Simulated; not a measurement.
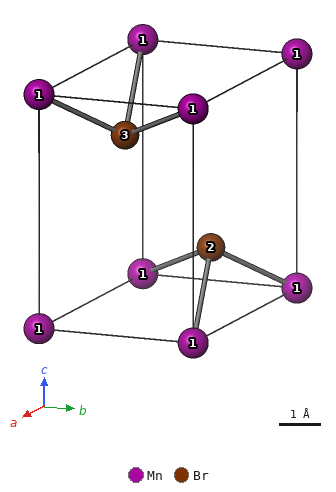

**Figure 1.** The structure (ball-and-stick view of the cell of the calculation, seen at an oblique angle; atoms are numbered from 1 in the order of the input). Near neighbours in the crystal (not all of them lie inside the picture): Mn has 6 Br at 2.70 Å; Br has 3 Mn at 2.70 Å.

**Single-point calculation, with input and output: MnBr2**

The run: single-point calculation of MnBr2 (3 atoms in the cell). Method and program: DFT, r2SCAN, plane waves, PAW, spin-polarised.

The structure derives from an entry of the Crystallography Open Database. Figures and captions count atoms from 1; the log counts them from 0 in places.

### The input
```yaml
crystal:
  lattice:
    - [3.8699455258, 0.0, 0.0]
    - [-1.9349727629, 3.3514711366, 0.0]
    - [0.0, 0.0, 6.5126688733]
  atoms:
    - { symbol: Mn, position: [0.0, 0.0, 0.0], spin: 4.97 }
    - { symbol: Br, position: [0.3333333333, 0.6666666667, 0.231538942] }
    - { symbol: Br, position: [0.6666666667, 0.3333333333, 0.768461058] }
basis:
  ecutwfc: "200 eV"
kpoints:
  mp_grid: { grid: [8, 8, 5] }
hamiltonian:
  xc: r2scan
scf:
  occupations: { method: gaussian, width: 0.02 }
output:
  forces: true
  eigenvalues: true
  stress: true
magnetization:
  spin_polarized: true
```

Run on 2 threads of INTEL XEON PLATINUM @ 2.30GHz (Emerald Rapids), 24 GiB of memory available, shared host.

Launched with:
```bash
dft run input.yaml --threads 2 --pin off --max-ram 5120MiB --backend cpu --events-out ev --progress --plain --runs-dir out
```

### Log
```
Warning: basis.ecutwfc = 200 eV is below the records' recommended 500 eV, and the density's cutoff is lower with it unless basis.ecutrho_ratio is high enough to keep the records' density cutoff: compare with a run at a higher cutoff
Engine: dft, x86_64-unknown-linux-gnu
Pseudopotentials: kind: paw
Pseudopotential: Mn, paw, valence charge 15, recommended cutoff 500 eV (meta_gga), Mn.paw
Pseudopotential: Br, paw, valence charge 7, recommended cutoff 500 eV (meta_gga), Br.paw
Functional definition: r2SCAN
  parameter k0 = 0.174
  parameter k1 = 0.065
  parameter a1 = 4.9479
  exchange = r2scan_x(k0 = k0, k1 = k1, a1 = a1)
  correlation = r2scan_c
Crystal: 3 atoms, lattice volume = 84.469 Å³
Basis set: ecut = 200 eV, 549 PW (Γ), exchange–correlation on 72×72×128 points (64 copies of the dense FFT grid, shifted against one another)
Bands: 21, of which v1, the nominal top of the filled ones, is band 15 counted from 1 (14 counted from 0)
Symmetry: 12 space group operations
Space group: P-3m1 (ITA 164), of the structure as read, at distance tolerance 4.4e-5 Å
Magnetic group: BNS 164.85 (UNI 1315), of the structure as read, at distance tolerance 4.4e-5 Å
k-points: 40 of 320
Non-local potential: Mn, projectors of the file, l = 0: 3, l = 1: 2, l = 2: 3, l = 3: 1
Non-local potential: Br, projectors of the file, l = 0: 2, l = 1: 2, l = 2: 2
PAW form: soft (Blöchl's): semilocal exchange-correlation on the pseudo side does not see the compensation charge
PAW frozen core: Mn, regenerated for the run's functional (the file was generated under x = pbe(κ = 0.804, μ = 0.2195149727645171), c = pbe(β = 0.06672455060314922))
PAW frozen core: Br, regenerated for the run's functional (the file was generated under x = pbe(κ = 0.804, μ = 0.2195149727645171), c = pbe(β = 0.06672455060314922))
PAW one-centre angular grid: Mn, 590 points (default); XC on 160 Gauss nodes
PAW one-centre angular grid: Br, 302 points (default); XC on 160 Gauss nodes
Initial density: superposition of atomic densities (chi_scale 0.1, normalization cell, long waves kept (reshape's long-wave potential 0.22 eV rms))
Starting moments: Σ|m| = 4.97 μB on 1 of 3 sites
Initial wavefunctions: pseudopotential atomic-orbital guess
Functional: x = r2scan, c = r2scan; τ floored in thin density (d = 2e-4 eV/Å³)
SCF iter   1: F=—  HF=-9484.182843 eV  |F-HF|=—  |Δ(HF+E_count)|=         —  Δρ=3.56e-2 (↑3.35e-2 ↓3.56e-2)  dr2=7.83e0  dr2_τ=8.09e-2  dr2_m=3.00e-2  M=5.000 μB ∫|m|=5.001 μB  β_m=1.00  ethr=3.10e-3  ⟨swp⟩=6.6  Hψ=8359  notcnv=0
Mixer restart at iter 1: flushing history
preconditioner: auto → Resta (q_TF=auto, 2.283 Å⁻¹)  ε∞=4.3  [insulator: Δε(μ)=1.248 eV  Ē_g=10.233 eV  σ=0.020 eV  W_gap=1.00  n_scr=22 (ndim 8)  ℏωp=18.5 eV  f_vac=0.079  D(μ)=0.00/eV (n_scr^D=0)  ε∞_Penn≈4.3]
spin=Collinear: Resta preconditioning applied to the charge; magnetization (m = ρ↑ − ρ↓) channel mixes plain (no charge-response kernel on spin).
SCF iter   2: F=—  HF=-9483.853736 eV  |F-HF|=—  |Δ(HF+E_count)|=   3.29e-1  Δρ=2.13e-2 (↑2.13e-2 ↓2.10e-2)  dr2=2.98e0  dr2_τ=9.20e-3  dr2_m=8.86e-4  M=5.000 μB ∫|m|=5.002 μB  β_m=1.00  ethr=3.10e-3  ⟨swp⟩=2.5  Hψ=2980  notcnv=0  defer=158  κ⁻¹=1.0e0(r=1)
SCF iter   3: F=—  HF=-9483.347040 eV  |F-HF|=—  |Δ(HF+E_count)|=   5.07e-1  Δρ=7.35e-3 (↑7.35e-3 ↓7.09e-3)  dr2=1.17e-1  dr2_τ=4.19e-3  dr2_m=4.57e-3  M=5.000 μB ∫|m|=5.008 μB  β_m=1.00  ethr=3.10e-3  ⟨swp⟩=2.5  Hψ=2945  notcnv=0  defer=158  κ⁻¹=1.3e-2(r=2)
SCF iter   4: F=—  HF=-9483.224061 eV  |F-HF|=—  |Δ(HF+E_count)|=         —  Δρ=4.32e-3 (↑3.90e-3 ↓4.32e-3)  dr2=4.47e-2  dr2_τ=1.24e-3  dr2_m=1.92e-4  M=5.000 μB ∫|m|=5.003 μB  β_m=1.00  ethr=4.04e-4  ⟨swp⟩=2.4  Hψ=2833  notcnv=0  defer=152
Mixer restart at iter 4: flushing history
SCF iter   5: F=—  HF=-9483.249840 eV  |F-HF|=—  |Δ(HF+E_count)|=   2.58e-2  Δρ=3.20e-3 (↑2.94e-3 ↓3.20e-3)  dr2=2.57e-2  dr2_τ=6.17e-4  dr2_m=1.02e-4  M=5.000 μB ∫|m|=5.003 μB  β_m=1.00  ethr=1.54e-4  ⟨swp⟩=1.5  Hψ=1902  notcnv=0  defer=152  κ⁻¹=1.0e0(r=1)
SCF iter   6: F=—  HF=-9483.290578 eV  |F-HF|=—  |Δ(HF+E_count)|=   4.07e-2  Δρ=9.79e-4 (↑8.76e-4 ↓9.79e-4)  dr2=4.96e-3  dr2_τ=1.59e-5  dr2_m=1.05e-5  M=5.000 μB ∫|m|=5.002 μB  β_m=1.00  ethr=8.87e-5  ⟨swp⟩=2.7  Hψ=2955  notcnv=0  defer=152  κ⁻¹=5.4e-3(r=2)
SCF iter   7: F=—  HF=-9483.293928 eV  |F-HF|=—  |Δ(HF+E_count)|=   3.35e-3  Δρ=4.58e-4 (↑4.46e-4 ↓4.58e-4)  dr2=9.83e-4  dr2_τ=5.35e-6  dr2_m=6.71e-6  M=5.000 μB ∫|m|=5.002 μB  β_m=1.00  ethr=1.71e-5  ⟨swp⟩=2.4  Hψ=2610  notcnv=0  defer=152  κ⁻¹=2.4e-3(r=3)
SCF iter   8: F=—  HF=-9483.294258 eV  |F-HF|=—  |Δ(HF+E_count)|=   3.29e-4  Δρ=1.85e-4 (↑1.85e-4 ↓1.73e-4)  dr2=1.01e-4  dr2_τ=2.78e-6  dr2_m=8.71e-7  M=5.000 μB ∫|m|=5.002 μB  β_m=1.00  ethr=3.39e-6  ⟨swp⟩=2.0  Hψ=2494  notcnv=0  defer=152  κ⁻¹=9.1e-4(r=4)
SCF iter   9: F=—  HF=-9483.294315 eV  |F-HF|=—  |Δ(HF+E_count)|=   5.76e-5  Δρ=1.41e-4 (↑1.25e-4 ↓1.41e-4)  dr2=4.47e-5  dr2_τ=1.52e-6  dr2_m=1.87e-7  M=5.000 μB ∫|m|=5.002 μB  β_m=1.00  ethr=3.47e-7  ⟨swp⟩=2.0  Hψ=2350  notcnv=0  defer=152  κ⁻¹=2.9e-4(r=5)
SCF iter  10: F=—  HF=-9483.294411 eV  |F-HF|=—  |Δ(HF+E_count)|=   9.51e-5  Δρ=3.92e-5 (↑3.34e-5 ↓3.92e-5)  dr2=4.14e-6  dr2_τ=5.38e-8  dr2_m=6.26e-8  M=5.000 μB ∫|m|=5.002 μB  β_m=1.00  ethr=1.54e-7  ⟨swp⟩=2.1  Hψ=2343  notcnv=0  defer=152  κ⁻¹=4.6e-5(r=6)
SCF iter  11: F=—  HF=-9483.294417 eV  |F-HF|=—  |Δ(HF+E_count)|=   6.44e-6  Δρ=1.83e-5 (↑1.83e-5 ↓1.78e-5)  dr2=1.14e-6  dr2_τ=2.43e-8  dr2_m=3.00e-9  M=5.000 μB ∫|m|=5.002 μB  β_m=1.00  ethr=1.43e-8  ⟨swp⟩=2.1  Hψ=2353  notcnv=0  defer=152  κ⁻¹=7.3e-6(r=7)
SCF iter  12: F=—  HF=-9483.294418 eV  |F-HF|=—  |Δ(HF+E_count)|=   1.03e-6  Δρ=1.08e-5 (↑1.08e-5 ↓9.91e-6)  dr2=3.67e-7  dr2_τ=5.76e-9  dr2_m=3.50e-9  M=5.000 μB ∫|m|=5.002 μB  β_m=1.00  ethr=3.92e-9  ⟨swp⟩=2.2  Hψ=2375  notcnv=0  defer=152  κ⁻¹=1.5e-6(r=8)
SCF iter  13: F=-9483.294418 eV  HF=-9483.294418 eV  |F-HF|=3.27e-8  |Δ(HF+E_count)|=   3.24e-7  Δρ=3.33e-6 (↑3.33e-6 ↓3.33e-6)  dr2=2.95e-8  dr2_τ=3.60e-10  dr2_m=1.04e-9  M=5.000 μB ∫|m|=5.002 μB  ethr=3.45e-10  ⟨swp⟩=6.0  Hψ=7615  notcnv=0
SCF 1 converged in 13 iterations: F = -9483.294418 eV  dr2 = 2.95e-8
  greatest PAW one-centre occupation: 1.023 electrons in one spin orbital (limit 2), on the Mn atom at site 0 (counted from 0), in its partial waves of l = 1
```

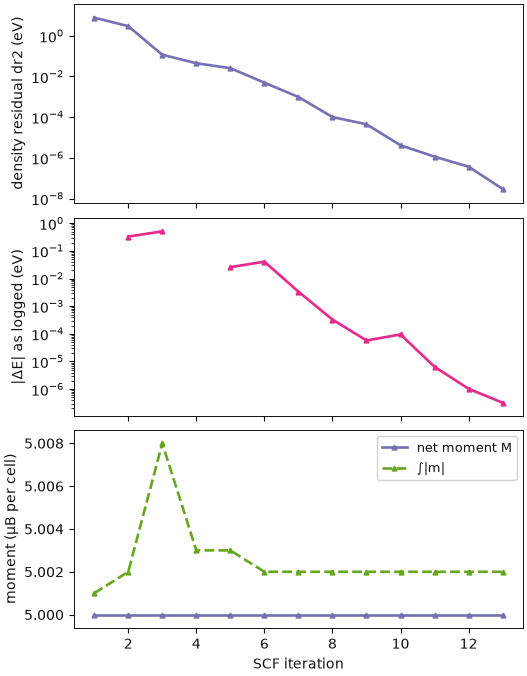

**Figure 2.** Convergence of the self-consistent field: density residual dr2, size of the energy change and magnetic moment against the SCF iteration. The residual falls at every step. The net moment stays at 5.0 μB per cell.

```
this state was not tested for a lower state beside it, because the mixer in use, unlike msr1, does not test its closes by its own steps (another_mixer; see scf.mixing.algorithm and scf.lower_state_search)
SCF converged after 13 iterations
Magnetization: 5.0000 μB (17.0000 up, 12.0000 down)
Absolute magnetization: 5.0016 μB (∫|ρ↑−ρ↓|, with the PAW one-centre terms)
Spin contamination: 0.0070 ħ² per cell (⟨S²⟩ above its minimum at these occupations)
Per-site moments (μB) at R_I (Å): [(4.582569434347701, 1.111917590462526), (0.08904493800180703, 1.111917590462526), (0.08904493800180716, 1.111917590462526)]
Free energy (F): -9483.294418 eV
Harris-Foulkes:  -9483.294418 eV  (|F-HF|=3.27e-8)
Internal energy: -9483.294418 eV  (E = F + TS)
E sigma→0 (E₀):  -9483.294418 eV
Fermi energy:    4.821708 eV
--- Per-component energies (eV) ---
  E_band       = -462.845427
  E_kinetic    = 582.054441
  E_local      = -3823.057281  (includes V_loc(G=0)·N_el)
  E_nonlocal   = 405.821986
  E_hartree    = 1563.038138
  E_xc         = -608.317253
  E_vxc        = -386.752755  (∫ρ·V_xc dr)
  E_paw        = -5877.112244  (= ΣΔE_a)
  E_vpaw       = -389.446173  (= ΣTr[D̂ρ^β])
  E_aug_tail   = 0.000702  (compensation charges beyond the density's cutoff)
  E_vtau       = 22.454732  (kinetic-family band-sum trace: ∫τ·v_τ [+ j·A + Jᵃ·Aᵃ] dr)
  E_ewald      = -1725.123477
  E_core_change = -0.599431  (= ΣΔE_core)
  E_smearing   = -0.000000  (= −TS)
  E_closure    = 0.000000  (closes the sum)
  Σ components = -9483.294418   (vs F -9483.294418, Δ=0.00e0)
--- Forces (eV/Å), atoms counted from 1 ---
  atom   1  Mn    -0.00000000     0.00000000     0.00000000
  atom   2  Br     0.00000000     0.00000000     0.09273414
  atom   3  Br     0.00000000    -0.00000000    -0.09273414
  max |Σ_I F_I| component: 1.85e-17 eV/Å
--- Stress (GPa, compression-positive) ---
        0.368670       0.000000       0.000000
       -0.000000       0.368670       0.000000
        0.000000       0.000000       0.332944
  P = ⅓ Tr σ = 0.3568 GPa (3.568 kbar)
--- Band table (eV; the first three rows and the last of 80) ---
  k-point 0 ↑: bands = ["-82.7829", "-49.9043", "-49.9043", "-49.8923", "-11.2817", "-10.6378", "-0.9930", "-0.1381", "-0.1381", "0.9223", "0.9223", "1.2041", "2.4521", "2.4521", "2.5158", "3.4770", "3.4770", "7.6007", "9.3864", "12.4102", "12.4102"]
  k-point 1 ↑: bands = ["-82.7753", "-49.8955", "-49.8955", "-49.8787", "-11.2483", "-10.6689", "-0.8612", "-0.1274", "-0.1274", "0.9352", "0.9352", "1.2359", "2.2167", "2.4333", "2.4333", "3.4994", "3.4994", "7.9577", "9.4056", "12.3667", "12.3667"]
  k-point 2 ↑: bands = ["-82.7873", "-49.9388", "-49.9388", "-49.8867", "-11.2469", "-10.7307", "-0.5741", "-0.2032", "-0.2032", "0.7957", "0.7957", "1.3148", "1.6695", "2.3969", "2.3969", "3.4815", "3.4815", "8.5804", "9.4052", "12.2910", "12.2910"]
  k-point 39 ↓: bands = ["-76.5276", "-43.6298", "-43.6063", "-43.5817", "-10.3766", "-10.3213", "-0.2211", "0.1196", "0.4719", "1.0392", "1.7784", "1.8585", "6.7561", "7.0739", "7.1480", "7.4826", "7.6402", "10.8128", "11.5279", "11.9975", "12.9867"]
```

### Summary

- outcome: converged
- space group (tolerance 0.01 Å): P-3m1 (164)
- electrons treated: 29
- free energy: −9483.2944 eV
- Fermi energy: 4.822 eV
- gap on the k-point mesh: 2.64 eV
- net moment of the cell: 5.00 μB
- integrated absolute moment: 5.00 μB
- pressure: 0.36 GPa
- largest force (length of the vector): 0.093 eV/Å
- wall time: 2.4 s (CPU time 4.4 s)
- peak memory: 0.41 GiB

Settings chosen away from the usual ones: basis.ecutwfc set to 200 eV (from 500); kpoints.mp_grid.grid set to [8, 8, 5] (from [6, 6, 4]). These settings are looser than, or depart from, a standard set-up, so the numbers are not reference values for this system. The program warns: the cutoff is below the recommended one; the state was not tested for a lower one.
